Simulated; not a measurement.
## Formation energy and levels of the substitutional impurity Al_Ti in K2TiF6 (P-3m1)

Wanted: the transition levels of a substitutional impurity in K2TiF6 (P-3m1), from a cell of 54 host atoms with 1 Ti taken out and 1 Al put in.

Main program and level: unnamed code; place-levels on PBEsol runs: charge-transition levels and formation energies with image-charge correction and potential alignment at the atomic sites.

## 1. The starting structure

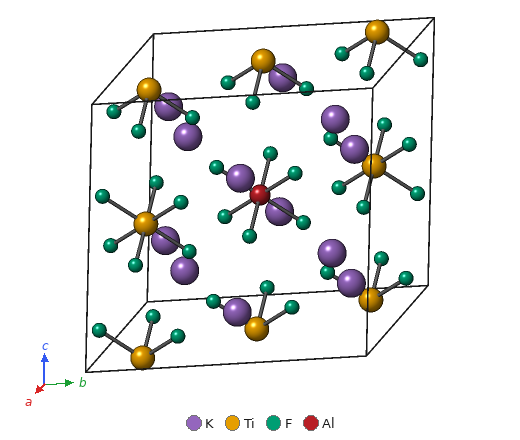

Start, viewed slightly off an axis; potassium purple, titanium orange, fluorine teal, aluminium red. Some periodic images of atoms are drawn too.

The cell holds 54 atoms: 12 K, 5 Ti, 36 F and 1 Al. Its edges and angles: a = 9.892 Å, b = 9.892 Å, c = 9.271 Å, α = 90.0°, β = 90.0°, γ = 120.0°. It derives from K2TiF6 (space group P-3m1). Nearest the centre at fractional (0.333, 0.667, 0.500): Al35 at 0.00 Å, F47 at 1.87 Å, F49 at 1.87 Å, F16 at 1.87 Å, F53 at 1.87 Å, F11 at 1.87 Å, F14 at 1.87 Å, K1 at 3.58 Å.

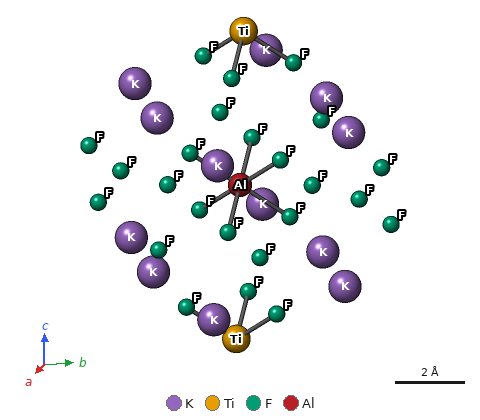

The atoms within 5 Å of the centre.

Known beforehand: the electronic dielectric constant, (2.35, 2.35, 2.30), and the static one, (9.46, 9.46, 10.69), from a response run on this crystal (DFPT, PBEsol) at that run's own cell.

The cell's shortest repeat is 9.3 Å.

## 2. The runs of each charge state

A transition level is the Fermi level at which two charge states cost the same, so each charge needs its own total energy, at its own relaxed structure.

Each atom starts 0.05 Å or so off its site in a random direction: a symmetric start keeps its symmetry, and would miss off-centre moves and Jahn–Teller distortions. Forces are taken at one point at (¼, ¼, ¼). The cell holds 1 electron more than the neutral one, with a uniform background that keeps it neutral on the whole.

The sampling was tested on the host first: at the k-points planned (1x1x1 shifted 0.25 0.25 0.25) its energy lies 0.000 eV an atom from the dense-mesh value, under the bound of 0.02 eV set for this test; that bounds the host's error, not the defect's.

One of the inputs; charge, spin and start change from state to state.

qm1.relax/input.yaml reads:

```yaml
crystal:
  lattice:
    - [8.56710139, 4.94621829, 0.0]
    - [-8.56710139, 4.94621829, 0.0]
    - [0.0, 0.0, 9.27079575]
  atoms:
    - { symbol: K, position: [0.0, 0.66666667, 0.34990606] }
    - { symbol: K, position: [0.33333333, 0.33333333, 0.34990606] }
    - { symbol: K, position: [0.66666667, 0.0, 0.34990606] }
[... 7 atom lines left out ...]
    - { symbol: F, position: [0.49040457, 0.66666667, 0.38727706] }
[... 2 atom lines left out ...]
    - { symbol: F, position: [0.33333333, 0.8237379, 0.38727706] }
[... 1 atom line left out ...]
    - { symbol: F, position: [0.1762621, 0.50959543, 0.38727706] }
    - { symbol: F, position: [0.50959543, 0.1762621, 0.38727706] }
[... 2 atom lines left out ...]
    - { symbol: F, position: [0.49040457, 0.8237379, 0.11272294] }
[... 1 atom line left out ...]
    - { symbol: F, position: [0.1762621, 0.66666667, 0.11272294] }
[... 3 atom lines left out ...]
    - { symbol: F, position: [0.33333333, 0.50959543, 0.11272294] }
[... 4 atom lines left out ...]
    - { symbol: K, position: [0.0, 0.33333333, 0.65009394] }
    - { symbol: K, position: [0.33333333, 0.0, 0.65009394] }
    - { symbol: K, position: [0.66666667, 0.66666667, 0.65009394] }
[... 1 atom line left out ...]
    - { symbol: Al, position: [0.33333333, 0.66666667, 0.5] }
[... 2 atom lines left out ...]
    - { symbol: F, position: [0.49040457, 0.66666667, 0.88727706] }
[... 2 atom lines left out ...]
    - { symbol: F, position: [0.33333333, 0.8237379, 0.88727706] }
[... 1 atom line left out ...]
    - { symbol: F, position: [0.1762621, 0.50959543, 0.88727706] }
[... 3 atom lines left out ...]
    - { symbol: F, position: [0.49040457, 0.8237379, 0.61272294] }
[... 1 atom line left out ...]
    - { symbol: F, position: [0.1762621, 0.66666667, 0.61272294] }
[... 3 atom lines left out ...]
    - { symbol: F, position: [0.33333333, 0.50959543, 0.61272294] }
    - { symbol: F, position: [0.66666667, 0.1762621, 0.61272294] }
  host:
    repeats: [1, 1, 2]
    atoms:
      - { symbol: K, position: [0.0, 0.66666667, 0.69981213] }
      - { symbol: K, position: [0.33333333, 0.33333333, 0.69981213] }
      # ... 25 more atoms of the perfect host
total_charge: -1
basis:
  ecutwfc: 420
  xc_grid: 2
hamiltonian:
  xc: pbesol
kpoints:
  mp_grid: { grid: [1, 1, 1], shift: [0.25, 0.25, 0.25] }
scf:
  occupations: { method: fixed }
  max_iter: 80
output:
  forces: true
  charged_corrections:
    epsilon: [2.35, 2.35, 2.3]
    static_epsilon: [9.46, 9.46, 10.69]
    defect_position: [0.333333, 0.666667, 0.5]
relax:
  f_tol: 0.02
  max_steps: 80
  random_displacement: { amplitude: 0.05, seed: 3043 }
checkpoint:
  write: "../qm1.relax.run"
  compress: false
  write_wavefunctions: true
  write_every: 100000
```

On the command line:

```
dft run input.yaml --threads 4 --pin off --max-ram 7536MiB --backend cpu --events-out ev --progress --plain --runs-dir out
```

The relaxed structure is kept and the sampling changed to a 2×2×2 shifted mesh.

The run of this state that the levels use, under PBEsol:

qm1.point/input.yaml reads:

```yaml
crystal:
  checkpoint: "../qm1.relax.run"
  host: checkpoint
total_charge: -1
basis:
  ecutwfc: 420
  xc_grid: 2
hamiltonian:
  xc: pbesol
kpoints:
  mp_grid: { grid: [2, 2, 2], shift: [0.5, 0.5, 0.5] }
scf:
  occupations: { method: fermi_dirac, width: 0.01 }
  max_iter: 80
output:
  forces: true
  eigenvalues: true
  charged_corrections:
    epsilon: [2.35, 2.35, 2.3]
    static_epsilon: [9.46, 9.46, 10.69]
    defect_position: [0.333333, 0.666667, 0.5]
  eigenstates: { localisation: true }
  populations: true
  band_densities: [{ bands: [v1, v1] }, { bands: [c1, c1] }]
  write_density: true
  write_potential: true
  volumetric_format: npy
checkpoint:
  read: "../qm1.relax.run"
  write: "../qm1.point.run"
  compress: false
  write_wavefunctions: false
  write_every: 100000
```

Relaxations under PBEsol at one point at (¼, ¼, ¼); times on 4 threads of Arm Neoverse V1, shared host:

| charge | moment (μB) | occupations | outcome | steps | largest displacement against the far atoms (Å) | time |
| --- | --- | --- | --- | --- | --- | --- |
| −1 | 0 | fixed | converged | 5 | 0.21 | 52 s |
| 0 | 1 | fixed | not converged | - | - | 2 min |
| 0 | 1 | fermi-dirac | converged | 5 | 0.07 | 4.4 min |

Single points under PBEsol at a 2×2×2 shifted mesh; times on 4 threads of Arm Neoverse V1, shared host:

| charge | moment (μB) | occupations | outcome | time |
| --- | --- | --- | --- | --- |
| −1 | 0 | fermi-dirac | converged | 56 s |
| 0 | 1 | fermi-dirac | converged | 4.9 min |

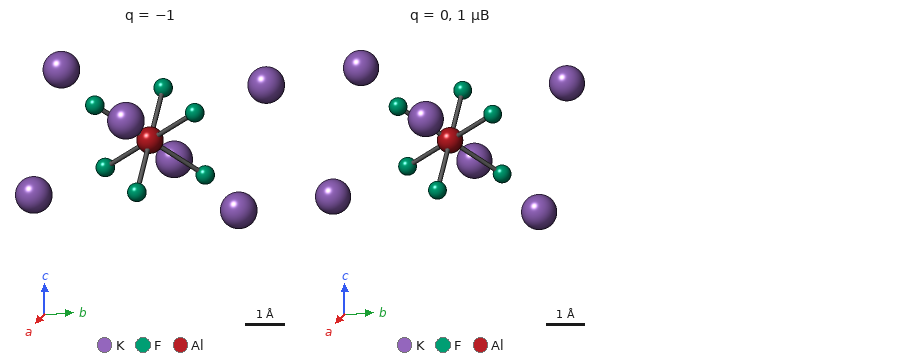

The structures near the centre after relaxation with PBEsol, by charge.

Distances (Å) from Al35 to the nearest atoms after relaxation with PBEsol:

| charge | moment (μB) | 1. | 2. | 3. | 4. | 5. | 6. |
| --- | --- | --- | --- | --- | --- | --- | --- |
| −1 | 0 | F 1.83 | F 1.83 | F 1.83 | F 1.83 | F 1.83 | F 1.83 |
| 0 | 1 | F 1.81 | F 1.81 | F 1.81 | F 1.81 | F 1.81 | F 1.81 |

## 3. Levels against the band edges, PBEsol

A charged cell interacts with its images and the background, and its potential has another zero than the host's. place-levels removes the first by a point-charge model, screened by the static dielectric constant since the ions have relaxed around the charge, and the second by comparing potentials at atoms far from the defect.

The host is a run of the defect-free crystal in the same cutoffs, grids and k-points, so that basis and sampling errors cancel in part in the differences. Its band edges come from a run of the primitive cell that searches the zone for them. The host is run in a cell of 27 atoms on a matching mesh. Chemical potentials are energies per atom of Ti (hcp) and Al (fcc), run with the same functional and cutoff.

levels.point.yaml reads:

```yaml
host:
  run: host.point.run
  levels_from: { run: edges.point.run }
states: [qm1.point.run, q0_M1.point.run]
geometry_from:
  qm1.point.run: qm1.relax.run
  q0_M1.point.run: q0_M1.relax_smeared.run
  host.point.run: host.relax.run
chemical_potentials:
  Ti:
    energy: -2473.896292
    dataset: "<sha256 of the dataset>"
  Al:
    energy: -524.553864
    dataset: <sha256 of the dataset>
epsilon: [2.35, 2.35, 2.3]
static_epsilon: [9.46, 9.46, 10.69]
vertical:
  - { from: qm1.point.run, to: qm1.point_neutral.run }
```

On the command line:

```
dft place-levels levels.point.yaml -- --threads 4 --pin off --max-ram 7536MiB
```

Numbers of over 12 decimals in the logs are rounded to 6 here.

Output:

```text
[... repeated set-up lines and file paths are left out, and long positions are rounded to six places ...]
(0/-1) 0.813 eV above the valence edge, 4.194 eV under the conduction edge
formation energy of charge 0: +3.888 eV with the Fermi level at the valence edge
formation energy of charge -1: +4.701 eV with the Fermi level at the valence edge
vertical -1 to 0: no energy, since no alignment is typed
  the change from vertical[0].from (qm1.point.run) to vertical[0].to (qm1.point_neutral.run): by its potential at epsilon [2.35, 2.35, 2.3] it stands at 0.333 0.667 0.499, with an rms radius of about 3.1 Å (1.8 1.8 1.9 Å across the planes of the cell's [...]
  edges by pbesol of host.levels_from (edges.point.run), its mesh sampled to repeats of 27.81 Å (the valence edge +0.006 eV and the conduction edge -0.024 eV from those of the host's own run), gap 5.007 eV; the host is sampled to repeats of 19.78 Å
  the defect's cells are sampled to repeats of 19.78 Å, like sampling
  charge 0: +0.000 eV for its dipole among its images, +0.000 omitted
  states[1] (q0_M1.point.run): levels filled in part (TS 0.014 eV): its energy is of no whole electron's
  charge -1: -59972.1617 eV with its correction of +0.402 eV, at epsilon [9.46, 9.46, 10.69], aligned at sites: -0.1759 eV, mean over 23 atomic sites at or beyond 4.64 Å from the defect at [0.3333, 0.6667, 0.5000], with -0.005329 for the charge's moments and [...]
  of states[0] (qm1.point.run): it parts from the run at its places by a charge that spreads by about 1.9 Å along one vector (1.6 Å or more is wide), by its potential at epsilon [2.35, 2.35, 2.3], taken for that of held ions (one typed too small widens it), [...]
  of vertical[0].from (qm1.point.run): it parts from the run at its places by a charge that spreads by about 1.9 Å along one vector (1.6 Å or more is wide), by its potential at epsilon [2.35, 2.35, 2.3], taken for that of held ions (one typed too small widens [...]
  vertical[0].to (qm1.point_neutral.run): levels filled in part (TS 0.018 eV): its energy is of no whole electron's
```

Elapsed: 0.22 s, on 4 threads of Arm Neoverse V1, shared host.

Levels between the charges placed, in eV above the valence top:

|  | gap (eV) | (0/−1) |
| --- | --- | --- |
| PBEsol | 5.01 | 0.81 |

Corrections by state:

| charge | moment (μB) | image terms and alignment (eV) | band filling (eV) | ε used | over the lowest of its charge, as the program ranks them, band filling apart (eV) |
| --- | --- | --- | --- | --- | --- |
| 0 | 1.0 | 0.000 | - | - | 0.000 |
| −1 | 0.0 | 0.402 | - | principal values (9.46, 9.46, 10.69) | 0.000 |

The charged structures listed were also run neutral, and place-levels reads from each pair, by the potential or the spins, how wide the charge is by which they differ; that can be the carrier of either run.

| charge | rms radius (Å) | spread where it is widest against the cell (Å) | wide from (Å) | reading |
| --- | --- | --- | --- | --- |
| −1 | 3.1 | 1.93 | 1.61 | wide |

The neutral runs of these pairs need not share the spin of the lowest neutral state, and very wide values only mean spread over the cell.

From the program's caveats on the states, each cut to its opening words:

- charge −1: it parts from the run at its places by a charge that spreads by about 1.9 Å along one vector (1.6 Å or more is wide), by its potential at epsilon [2.35, 2.35, [...]
- charge −1: its alignment with the host at atomic sites is doubtful: the mean over the far sites moves by -0.1179 eV from their farther parts to their nearer, more than [...]

Chemical potentials of the elements' reference phases, run alike. Formation energy by charge state (elemental references; gap 5.01 eV):

| charge | at valence top (eV) | at conduction bottom (eV) | correction included (eV) |
| --- | --- | --- | --- |
| 0 | 3.89 | 3.89 | 0.00 |
| −1 | 4.70 | -0.31 | 0.40 |

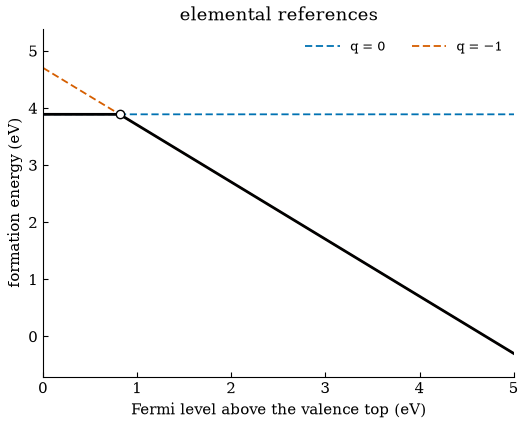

Formation energy against Fermi level; the thick line follows the lowest charge state and circles mark the transition levels.

## 4. Summary of results

| Property | Result |
| --- | --- |
| gap of the host | 5.01 eV (PBEsol) |
| level (0/minus 1) | 0.81 eV above the valence top |
| lowest of the charges placed, just above the valence top (0.02 eV) | 0 |
| lowest of the charges placed, just below the conduction bottom (0.02 eV) | −1 |
| lowest formation energy at mid-gap of the charges run, elemental references | 2.20 eV |

In words: Of the charges placed (−1 and 0), the lowest changes at 0.81 eV (0/−1) above the valence top, in a gap of 5.01 eV. Charges above 0 and below −1 were not placed, so these runs say nothing of levels that involve them. States placed: 0 at 1 μB; −1 at 0 μB. Other spin states or structures, where not listed, weren't placed. Al is taken at its element; compounds, which aren't counted here, bound the chemical potentials and would shift these formation energies. The program doubts the alignment of potentials for at least one state, a sign that the cell is small. What this leaves open: PBEsol makes the gap too small and tends to spread out bound carriers; where a gas molecule sets a chemical potential or the host's formation energy, its binding is uncorrected.

[Logs are printed without paths, hosts, clocks, repeated set-up lines and the standing remarks that a program may print on its own settings, such as how far it seeks lower states.]

[Hosts, paths, dates, database ids (printed as entryN), source tags and the programs' standing remarks are cut or masked in the printed files.]

[Where a table of states has a column of steps, it counts the stored structures, which are thinned; the runs took as many ionic steps or more.]

[A defect's name tells the site on which it was built; relaxed atoms can leave that site.]

[For some hosts the program warned that the k-mesh of the response run may be too coarse for force constants and the static dielectric constant; such warnings are not shown here.]
